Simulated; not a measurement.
# W_Ga (−1) in a 54-atom cell of GaN (F-43m)

Wanted: the geometry of W_Ga at charge −1 in GaN (F-43m), and the states that it brings. We take a cell of 54 host atoms with 1 Ga taken out and 1 W put in.

Program: an electronic-structure code. Level of theory: plane-wave PAW DFT, r2SCAN; relaxation and single points of a defect supercell at fixed charge in a uniform background. Results are calculated unless marked as measured.

**1. Set-up**

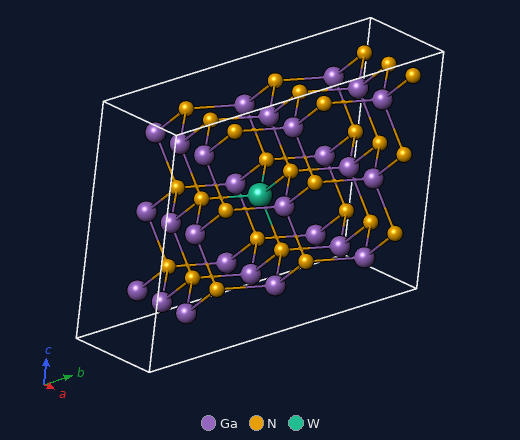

Start, viewed slightly off an axis; gallium purple, nitrogen orange, tungsten teal.

The cell holds 54 atoms: 26 Ga, 27 N and 1 W. Its edges and angles: a = 9.542 Å, b = 9.542 Å, c = 9.542 Å, α = 60.0°, β = 60.0°, γ = 60.0°. It derives from GaN (space group F-43m). Nearest the centre at fractional (0.333, 0.667, 0.667): W35 at 0.00 Å, N30 at 1.95 Å, N18 at 1.95 Å, N34 at 1.95 Å, N36 at 1.95 Å, Ga33 at 3.18 Å, Ga17 at 3.18 Å, Ga29 at 3.18 Å. The cell carries charge −1.

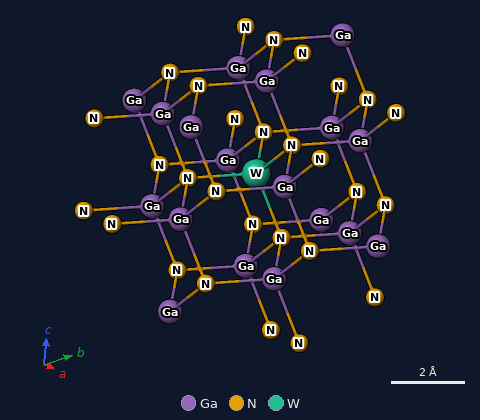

The atoms within 5 Å of the centre.

Coordinates:

```xyz
54
Lattice="0.0000 6.7473 6.7473 6.7473 0.0000 6.7473 6.7473 6.7473 0.0000" Properties=species:S:1:pos:R:3 pbc="T T T"
Ga    0.0000    0.0000    0.0000
N     1.1245    1.1245    1.1245
Ga    2.2491    2.2491    0.0000
N     3.3736    3.3736    1.1245
Ga    4.4982    4.4982    0.0000
N     5.6227    5.6227    1.1245
Ga    2.2491    0.0000    2.2491
N     3.3736    1.1245    3.3736
Ga    4.4982    2.2491    2.2491
N     5.6227    3.3736    3.3736
Ga    6.7473    4.4982    2.2491
N     7.8718    5.6227    3.3736
Ga    4.4982    0.0000    4.4982
N     5.6227    1.1245    5.6227
Ga    6.7473    2.2491    4.4982
N     7.8718    3.3736    5.6227
Ga    8.9964    4.4982    4.4982
N    10.1209    5.6227    5.6227
Ga    0.0000    2.2491    2.2491
N     1.1245    3.3736    3.3736
Ga    2.2491    4.4982    2.2491
N     3.3736    5.6227    3.3736
Ga    4.4982    6.7473    2.2491
N     5.6227    7.8718    3.3736
Ga    2.2491    2.2491    4.4982
N     3.3736    3.3736    5.6227
Ga    4.4982    4.4982    4.4982
N     5.6227    5.6227    5.6227
Ga    6.7473    6.7473    4.4982
N     7.8718    7.8718    5.6227
Ga    4.4982    2.2491    6.7473
N     5.6227    3.3736    7.8718
Ga    6.7473    4.4982    6.7473
N     7.8718    5.6227    7.8718
W     8.9964    6.7473    6.7473
N    10.1209    7.8718    7.8718
Ga    0.0000    4.4982    4.4982
N     1.1245    5.6227    5.6227
Ga    2.2491    6.7473    4.4982
N     3.3736    7.8718    5.6227
Ga    4.4982    8.9964    4.4982
N     5.6227   10.1209    5.6227
Ga    2.2491    4.4982    6.7473
N     3.3736    5.6227    7.8718
Ga    4.4982    6.7473    6.7473
N     5.6227    7.8718    7.8718
Ga    6.7473    8.9964    6.7473
N     7.8718   10.1209    7.8718
Ga    4.4982    4.4982    8.9964
N     5.6227    5.6227   10.1209
Ga    6.7473    6.7473    8.9964
N     7.8718    7.8718   10.1209
Ga    8.9964    8.9964    8.9964
N    10.1209   10.1209   10.1209
```

Known beforehand: the electronic dielectric constant, 6.00, and the static one, 10.56, computed on the host (DFPT, PBEsol, on the r2SCAN cell), and a cell off the functional's own equilibrium shifts the ionic part.

The cell's shortest repeat is 9.5 Å.

The run is spin-polarised, with the moment locked to 4 μB.

**2. Relaxing the atoms, r2SCAN**

Random displacements of about 0.05 Å break the site symmetry at the start, so that the relaxation can reach a distorted minimum if there is one. Forces are taken on a 2×2×2 shifted mesh. The cell holds 1 electron more than the neutral one, with a uniform background that keeps it neutral on the whole. The moment is locked at 4 μB to get this spin state; other moments, where tried, are runs of their own.

Contents of qm1_M4.relax/input.yaml:

```yaml
crystal:
  lattice:
    - [0.0, 6.74729083, 6.74729083]
    - [6.74729083, 0.0, 6.74729083]
    - [6.74729083, 6.74729083, 0.0]
  atoms:
    - { symbol: Ga, position: [0.0, 0.0, 0.0] }
    - { symbol: "N", position: [0.08333333, 0.08333333, 0.08333333] }
    - { symbol: Ga, position: [0.0, 0.0, 0.33333333] }
    - { symbol: "N", position: [0.08333333, 0.08333333, 0.41666667] }
    - { symbol: Ga, position: [0.0, 0.0, 0.66666667] }
    - { symbol: "N", position: [0.08333333, 0.08333333, 0.75] }
    - { symbol: Ga, position: [0.0, 0.33333333, 0.0] }
    - { symbol: "N", position: [0.08333333, 0.41666667, 0.08333333] }
    - { symbol: Ga, position: [0.0, 0.33333333, 0.33333333] }
    - { symbol: "N", position: [0.08333333, 0.41666667, 0.41666667] }
    - { symbol: Ga, position: [0.0, 0.33333333, 0.66666667] }
    - { symbol: "N", position: [0.08333333, 0.41666667, 0.75] }
    - { symbol: Ga, position: [0.0, 0.66666667, 0.0] }
    - { symbol: "N", position: [0.08333333, 0.75, 0.08333333] }
    - { symbol: Ga, position: [0.0, 0.66666667, 0.33333333] }
    - { symbol: "N", position: [0.08333333, 0.75, 0.41666667] }
    - { symbol: Ga, position: [0.0, 0.66666667, 0.66666667] }
    - { symbol: "N", position: [0.08333333, 0.75, 0.75] }
    - { symbol: Ga, position: [0.33333333, 0.0, 0.0] }
    - { symbol: "N", position: [0.41666667, 0.08333333, 0.08333333] }
    - { symbol: Ga, position: [0.33333333, 0.0, 0.33333333] }
    - { symbol: "N", position: [0.41666667, 0.08333333, 0.41666667] }
    - { symbol: Ga, position: [0.33333333, 0.0, 0.66666667] }
    - { symbol: "N", position: [0.41666667, 0.08333333, 0.75] }
    - { symbol: Ga, position: [0.33333333, 0.33333333, 0.0] }
    - { symbol: "N", position: [0.41666667, 0.41666667, 0.08333333] }
    - { symbol: Ga, position: [0.33333333, 0.33333333, 0.33333333] }
    - { symbol: "N", position: [0.41666667, 0.41666667, 0.41666667] }
    - { symbol: Ga, position: [0.33333333, 0.33333333, 0.66666667] }
    - { symbol: "N", position: [0.41666667, 0.41666667, 0.75] }
    - { symbol: Ga, position: [0.33333333, 0.66666667, 0.0] }
    - { symbol: "N", position: [0.41666667, 0.75, 0.08333333] }
    - { symbol: Ga, position: [0.33333333, 0.66666667, 0.33333333] }
    - { symbol: "N", position: [0.41666667, 0.75, 0.41666667] }
    - { symbol: W, position: [0.33333333, 0.66666667, 0.66666667], spin: 4.0 }
    - { symbol: "N", position: [0.41666667, 0.75, 0.75] }
    - { symbol: Ga, position: [0.66666667, 0.0, 0.0] }
    - { symbol: "N", position: [0.75, 0.08333333, 0.08333333] }
    - { symbol: Ga, position: [0.66666667, 0.0, 0.33333333] }
    - { symbol: "N", position: [0.75, 0.08333333, 0.41666667] }
    - { symbol: Ga, position: [0.66666667, 0.0, 0.66666667] }
    - { symbol: "N", position: [0.75, 0.08333333, 0.75] }
    - { symbol: Ga, position: [0.66666667, 0.33333333, 0.0] }
    - { symbol: "N", position: [0.75, 0.41666667, 0.08333333] }
    - { symbol: Ga, position: [0.66666667, 0.33333333, 0.33333333] }
    - { symbol: "N", position: [0.75, 0.41666667, 0.41666667] }
    - { symbol: Ga, position: [0.66666667, 0.33333333, 0.66666667] }
    - { symbol: "N", position: [0.75, 0.41666667, 0.75] }
    - { symbol: Ga, position: [0.66666667, 0.66666667, 0.0] }
    - { symbol: "N", position: [0.75, 0.75, 0.08333333] }
    - { symbol: Ga, position: [0.66666667, 0.66666667, 0.33333333] }
    - { symbol: "N", position: [0.75, 0.75, 0.41666667] }
    - { symbol: Ga, position: [0.66666667, 0.66666667, 0.66666667] }
    - { symbol: "N", position: [0.75, 0.75, 0.75] }
  host:
    repeats: [3, 3, 3]
    atoms:
      - { symbol: Ga, position: [0.0, 0.0, 0.0] }
      - { symbol: "N", position: [0.25, 0.25, 0.25] }
total_charge: -1
basis:
  ecutwfc: 500
  xc_grid: 2
hamiltonian:
  xc: r2scan
  pseudopotentials: { kind: paw, paw: { folder: soft_1 } }
kpoints:
  mp_grid: { grid: [2, 2, 2], shift: [0.5, 0.5, 0.5] }
magnetization:
  spin_polarized: true
  initial_magnetization: 4
  spin_locking: { lock_magnetization: hard }
scf:
  occupations: { method: fixed }
  max_iter: 100
output:
  forces: true
  charged_corrections:
    epsilon: 6.0
    static_epsilon: 10.56
    defect_position: [0.333333, 0.666667, 0.666667]
relax:
  f_tol: 0.02
  max_steps: 80
  random_displacement: { amplitude: 0.05, seed: 3649 }
checkpoint:
  write: "../qm1_M4.relax.run"
  compress: false
  write_wavefunctions: true
  write_every: 100000
```

Launch:

```
> dft run input.yaml --threads 4 --pin off --max-ram 15073MiB --backend cpu --events-out ev --progress --plain --runs-dir out
```

Numbers of over 12 decimals in the logs are rounded to 6 here.

The log of the run:

```text
[... repeated set-up lines and file paths are left out, and long positions are rounded to six places ...]
Warning: This run holds its total moment fixed (magnetization.spin_locking.lock_magnetization: hard) and mixes its density by anderson or broyden (scf.mixing.algorithm, typed or taken by auto). [...]
Engine: dft, aarch64-unknown-linux-gnu
Pseudopotentials: kind: paw
Pseudopotential: Ga, paw, valence charge 13, recommended cutoff 500 eV (meta_gga), soft_1/Ga.paw
Pseudopotential: N, paw, valence charge 5, recommended cutoff 500 eV (meta_gga), soft_1/N.paw
Pseudopotential: W, paw, valence charge 14, recommended cutoff 500 eV (meta_gga), soft_1/W.paw
Functional definition: r2SCAN
  parameter k0 = 0.174
  parameter k1 = 0.065
  parameter a1 = 4.9479
  exchange = r2scan_x(k0 = k0, k1 = k1, a1 = a1)
  correlation = r2scan_c
Crystal: 54 atoms, lattice volume = 614.353 Å³
Basis set: ecut = 500 eV, 15593 PW (Γ), exchange–correlation on 144×144×144 points (8 copies of the dense FFT grid, shifted against one another)
Bands: 300, of which v1, the nominal top of the filled ones, is band 244 counted from 1 (243 counted from 0)
Symmetry: 1 space group operations
k-points: 4 of 8 (time reversal used)
Non-local potential: Ga, projectors of the file, l = 0: 2, l = 1: 2, l = 2: 3, l = 3: 1
Non-local potential: N, projectors of the file, l = 0: 2, l = 1: 2, l = 2: 1
Non-local potential: W, projectors of the file, l = 0: 3, l = 1: 2, l = 2: 2, l = 3: 1
PAW form: soft (Blöchl's): semilocal exchange-correlation on the pseudo side does not see the compensation charge
PAW frozen core: Ga, regenerated for the run's functional (the file was generated under x = pbe(κ = 0.804, μ = 0.219515), c = pbe(β = 0.066725))
PAW frozen core: N, regenerated for the run's functional (the file was generated under x = pbe(κ = 0.804, μ = 0.219515), c = pbe(β = 0.066725))
PAW frozen core: W, regenerated for the run's functional (the file was generated under x = pbe(κ = 0.804, μ = 0.219515), c = pbe(β = 0.066725))
PAW one-centre angular grid: Ga, 590 points (default); XC on 160 Gauss nodes
PAW one-centre angular grid: N, 302 points (default); XC on 160 Gauss nodes
PAW one-centre angular grid: W, 590 points (default); XC on 160 Gauss nodes
Initial density: superposition of atomic densities (chi_scale 0.1, normalization cell, long waves kept (reshape's long-wave potential 0.29 eV rms))
Starting moments: Σ|m| = 4 μB on 1 of 54 sites
Initial wavefunctions: pseudopotential atomic-orbital guess
Functional: x = r2scan, c = r2scan; τ floored in thin density (d = 2e-4 eV/Å³)
SCF iter   1: F=—  HF=-119363.400968 eV  |F-HF|=—  |Δ(HF+E_count)|=         —  Δρ=6.91e-2 (↑6.91e-2 ↓5.84e-2)  dr2=8.88e1  dr2_τ=2.54e0  dr2_m=4.50e0  M=4.000 μB ∫|m|=4.225 μB  β_m=1.20  ethr=3.10e-3  ⟨swp⟩=4.5  Hψ=6411  notcnv=0  defer=403
preconditioner: auto → Resta (q_TF=auto, 2.626 Å⁻¹)  ε∞=4.5  [insulator: Δε(μ)=0.005 eV  Ē_g=17.571 eV  n_scr=168 (ndim 8)  ℏωp=32.8 eV  f_vac=0.000  ε∞_Penn≈4.5]
spin=Collinear: Resta preconditioning applied to the charge; magnetization (m = ρ↑ − ρ↓) channel mixes plain (no charge-response kernel on spin).
SCF iter   2: F=—  HF=-119351.419961 eV  |F-HF|=—  |Δ(HF+E_count)|=    1.20e1  Δρ=3.65e-2 (↑3.58e-2 ↓3.65e-2)  dr2=2.29e1  dr2_τ=2.49e-1  dr2_m=5.06e-1  M=4.000 μB ∫|m|=4.174 μB  β_m=1.20  ethr=3.10e-3  ⟨swp⟩=2.6  Hψ=4640  notcnv=0  defer=416  κ⁻¹=1.0e0(r=1)
SCF iter   3: F=—  HF=-119351.023908 eV  |F-HF|=—  |Δ(HF+E_count)|=   3.96e-1  Δρ=2.12e-2 (↑2.12e-2 ↓2.12e-2)  dr2=6.76e0  dr2_τ=2.99e-2  dr2_m=6.96e-2  M=4.000 μB ∫|m|=4.124 μB  β_m=1.20  ethr=3.10e-3  ⟨swp⟩=2.1  Hψ=4633  notcnv=0  defer=415  κ⁻¹=1.2e-1(r=2)
SCF iter   4: F=—  HF=-119351.053712 eV  |F-HF|=—  |Δ(HF+E_count)|=   2.98e-2  Δρ=1.28e-2 (↑1.24e-2 ↓1.28e-2)  dr2=2.29e0  dr2_τ=1.98e-2  dr2_m=4.17e-3  M=4.000 μB ∫|m|=4.115 μB  β_m=1.20  ethr=1.38e-3  ⟨swp⟩=2.0  Hψ=3537  notcnv=0  defer=430  κ⁻¹=2.3e-2(r=3)
SCF iter   5: F=—  HF=-119351.101588 eV  |F-HF|=—  |Δ(HF+E_count)|=   4.79e-2  Δρ=4.72e-3 (↑4.72e-3 ↓4.64e-3)  dr2=3.73e-1  dr2_τ=3.77e-3  dr2_m=3.05e-3  M=4.000 μB ∫|m|=4.120 μB  β_m=1.20  ethr=4.70e-4  ⟨swp⟩=2.9  Hψ=3596  notcnv=0  defer=432  κ⁻¹=2.7e-3(r=4)
SCF iter   6: F=—  HF=-119351.102943 eV  |F-HF|=—  |Δ(HF+E_count)|=   1.35e-3  Δρ=2.22e-3 (↑2.13e-3 ↓2.22e-3)  dr2=8.75e-2  dr2_τ=9.53e-4  dr2_m=8.71e-4  M=4.000 μB ∫|m|=4.123 μB  β_m=1.20  ethr=7.63e-5  ⟨swp⟩=2.5  Hψ=4262  notcnv=0  defer=432  κ⁻¹=1.2e-3(r=5)
SCF iter   7: F=—  HF=-119351.120625 eV  |F-HF|=—  |Δ(HF+E_count)|=   1.77e-2  Δρ=1.21e-3 (↑1.20e-3 ↓1.21e-3)  dr2=1.96e-2  dr2_τ=2.01e-4  dr2_m=4.25e-4  M=4.000 μB ∫|m|=4.120 μB  β_m=1.20  ethr=1.79e-5  ⟨swp⟩=3.5  Hψ=3975  notcnv=0  defer=432  κ⁻¹=1.5e-4(r=6)
SCF iter   8: F=—  HF=-119351.127490 eV  |F-HF|=—  |Δ(HF+E_count)|=   6.87e-3  Δρ=8.93e-4 (↑8.93e-4 ↓8.63e-4)  dr2=8.07e-3  dr2_τ=5.36e-5  dr2_m=1.99e-5  M=4.000 μB ∫|m|=4.120 μB  β_m=1.20  ethr=4.02e-6  ⟨swp⟩=2.4  Hψ=4047  notcnv=0  defer=432  κ⁻¹=3.4e-5(r=7)
SCF iter   9: F=—  HF=-119351.132721 eV  |F-HF|=—  |Δ(HF+E_count)|=   5.23e-3  Δρ=3.29e-4 (↑3.29e-4 ↓2.94e-4)  dr2=1.56e-3  dr2_τ=2.69e-5  dr2_m=7.90e-5  M=4.000 μB ∫|m|=4.122 μB  β_m=1.20  ethr=1.65e-6  ⟨swp⟩=2.0  Hψ=4315  notcnv=0  defer=432  κ⁻¹=9.3e-6(r=8)
[...]
relax step   5: F+E_penalty+E_count = -119352.73967997 eV  Δ(F+E_penalty+E_count) = +1.265e-3 eV  max|allowed force component| = 1.890e-1 eV/Å  Δτ_max = 0.0317 Å  (8 SCF iters, dr2 threshold 5.19e-7 eV, rejected (line search))
[...]
relax step   6: F+E_penalty+E_count = -119352.74464667 eV  Δ(F+E_penalty+E_count) = -3.702e-3 eV  max|allowed force component| = 1.119e-2 eV/Å  Δτ_max = 0.0154 Å  (9 SCF iters, accepted)
NSCF: frozen V_eff on 4 k-points
the band table was solved once a step of the walk had ended and its energy, with any forces and stress, was formed, with the checks that follow a solve (9384 applications of the Hamiltonian). They found nothing against the state; [...]
iter 1 solved again at ethr=1.15e-11 eV; its pass at ethr=3.10e-3 eV (dr2=5.59e-8 eV) is discarded
SCF iter   1: F=—  HF=-119352.744647 eV  |F-HF|=—  |Δ(HF+E_count)|=         —  Δρ=1.98e-6 (↑1.98e-6 ↓1.97e-6)  dr2=5.58e-8  dr2_τ=6.45e-10  dr2_m=2.60e-10  M=4.000 μB ∫|m|=4.112 μB  β_m=1.20  ethr=1.15e-11  ⟨swp⟩=1.0  Hψ=6656  notcnv=0
SCF iter   2: F=-119352.744647 eV  HF=-119352.744647 eV  |F-HF|=3.70e-8  |Δ(HF+E_count)|=   3.63e-8  Δρ=1.50e-6 (↑1.49e-6 ↓1.50e-6)  dr2=3.37e-8  dr2_τ=3.12e-10  dr2_m=1.76e-11  M=4.000 μB ∫|m|=4.112 μB  ethr=1.14e-11  ⟨swp⟩=3.0  Hψ=5125  notcnv=0
SCF 7 converged in 2 iterations: F = -119352.744647 eV  dr2 = 3.37e-8
NSCF: frozen V_eff on 4 k-points
the band table was solved once a step of the walk had ended and its energy, with any forces and stress, was formed, with the checks that follow a solve (7170 applications of the Hamiltonian). They found nothing against the state; [...]
SCF converged after 2 iterations
Stability not checked: this state was not tested for a lower state beside it, because the mixer in use, unlike msr1, does not test its closes by its own steps (another_mixer; see scf.mixing.algorithm and scf.lower_state_search)
Magnetization: 4.0000 μB (246.0000 up, 242.0000 down)
Absolute magnetization: 4.1071 μB (∫|ρ↑−ρ↓|, with the PAW one-centre terms)
Spin contamination: 0.0177 ħ² per cell (⟨S²⟩ above its minimum at these occupations)
Per-site moments (μB) at R_I (Å): [(0.0014764, 0.802777), (0.00860265, 0.802035), (0.00204785, 0.797863), [... 51 left out ...]
Free energy (F): -119352.744647 eV
Harris-Foulkes:  -119352.744647 eV  (|F-HF|=3.70e-8)
Internal energy: -119352.744647 eV  (E = F + TS)
E sigma→0 (E₀):  -119352.744647 eV
Fermi energy:    12.797640 (↑ 13.019818, ↓ 9.567536) eV
--- Per-component energies (eV) ---
  E_band       = -497.601899
  E_kinetic    = 6832.992693
  E_local      = -37574.368322  (includes V_loc(G=0)·N_el)
  E_nonlocal   = -1364.657735
  E_hartree    = 23667.086399
  E_xc         = -3334.974528
  E_vxc        = -3996.731381  (∫ρ·V_xc dr)
  E_paw        = -64416.166597  (= ΣΔE_a)
  E_vpaw       = -11947.187672  (= ΣTr[D̂ρ^β])
  E_aug_tail   = 0.000550  (compensation charges beyond the density's cutoff)
  E_vtau       = 218.176249  (kinetic-family band-sum trace: ∫τ·v_τ [+ j·A + Jᵃ·Aᵃ] dr)
  E_ewald      = -43144.291004
  E_core_change = -18.366102  (= ΣΔE_core)
  E_smearing   = -0.000000  (= −TS)
  E_closure    = 0.000000  (closes the sum)
  E_deformation_potential = -18.380687  (in the stress; not in F)
  Σ components = -119352.744647   (vs F -119352.744647, Δ=0.00e0)
--- Forces (eV/Å), atoms counted from 1 ---
  atom   1  Ga     0.00258274    -0.00167251     0.00044461
  atom   2  N     -0.00180335     0.00067765    -0.00251515
  [... 14 atoms left out ...]
  atom  17  Ga     0.00814705    -0.00894227    -0.00362089
  atom  18  N     -0.00220822     0.00280547    -0.00519787
  [... 6 atoms left out ...]
  atom  25  Ga     0.00064851     0.00338322     0.00086714
  [... 3 atoms left out ...]
  atom  29  Ga    -0.00478486     0.00455961    -0.01126013
  atom  30  N      0.00296350     0.00047014    -0.00566452
  [... 2 atoms left out ...]
  atom  33  Ga     0.01037057     0.00450362    -0.00164731
  atom  34  N     -0.00679438    -0.01008730     0.00768441
  atom  35  W     -0.00552090    -0.00566856     0.00973561
  atom  36  N      0.00480490     0.00362078     0.00019558
  [... 10 atoms left out ...]
  atom  47  Ga     0.00423070     0.00194416     0.00400861
  [... 7 atoms left out ...]
  max |Σ_I F_I| component: 4.36e-3 eV/Å
--- Charged-cell corrections in eV (Makov–Payne, q = -1.000 e, ε = 10.560) ---
  F (periodic)     = -119352.744647  (uncorrected; the corrections below are reported, never added to it)
  E_corr1          = +0.231646  (monopole, q²α_M/2εL)
  F Makov-Payne    = -119352.513001  (F + E_corr1; no measured alignment; for a localised charge, not one spread in a band: unchecked)
  no potential alignment in this run, which stands beside a crystal: run the host's input off dft write-host-input, and read the two finished runs by dft place-levels (neither reads a slab, a wire or a sheet, whose cell leaves a vacuum)
--- Band table (eV; the first three rows and the last of 8) ---
  k-point 0 ↑: bands = ["-64.3555", "-28.3554", "-28.3552", "-28.2039", [... 292 left out ...] "19.1134", "19.1931", "19.2472", "19.9869"]
  k-point 1 ↑: bands = ["-64.3555", "-28.3554", "-28.3552", "-28.2038", [... 292 left out ...] "19.0570", "19.0879", "19.3990", "19.6590"]
  [... further k-points left out ...]
--- Relaxed structure (6 steps of the walk, 5 accepted, 0 SCFs on fresh bases) ---
  F+E_penalty+E_count = -119352.74464667 eV   max|allowed force component| = 1.119e-2 eV/Å
  atoms:
    - { symbol: Ga, position: [0.000996, 0.000487, 0.000303] }
    - { symbol: N, position: [0.084240, 0.083853, 0.083665] }
    [... 14 atoms left out ...]
    - { symbol: Ga, position: [0.004435, 0.665022, 0.664908] }
    - { symbol: N, position: [0.066140, 0.758571, 0.758375] }
    [... 6 atoms left out ...]
    - { symbol: Ga, position: [0.334297, 0.331622, 0.004116] }
    [... 3 atoms left out ...]
    - { symbol: Ga, position: [0.331931, 0.337525, 0.664901] }
    - { symbol: N, position: [0.425388, 0.399355, 0.758313] }
    [... 2 atoms left out ...]
    - { symbol: Ga, position: [0.332069, 0.665177, 0.337000] }
    - { symbol: N, position: [0.425178, 0.758273, 0.399683] }
    - { symbol: W, position: [0.324037, 0.657261, 0.657645] }
    - { symbol: N, position: [0.418418, 0.751525, 0.751189] }
    [... 10 atoms left out ...]
    - { symbol: Ga, position: [0.671139, 0.331572, 0.667295] }
    [... 7 atoms left out ...]
```

Run time: 15 min. Hardware: 4 threads of Arm Neoverse V2, shared host; peak memory 6.2 GiB; 59 min of CPU time.

[end of part 1 of 2]

[Logs are printed without paths, hosts, clocks, repeated set-up lines and the standing remarks that a program may print on its own settings, such as how far it seeks lower states.]

[Hosts, paths, dates, database ids (printed as entryN), source tags and the programs' standing remarks are cut or masked in the printed files.]

[A defect's name tells the site on which it was built; relaxed atoms can leave that site.]

[For some hosts the program warned that the k-mesh of the response run may be too coarse for force constants and the static dielectric constant; such warnings are not shown here.]
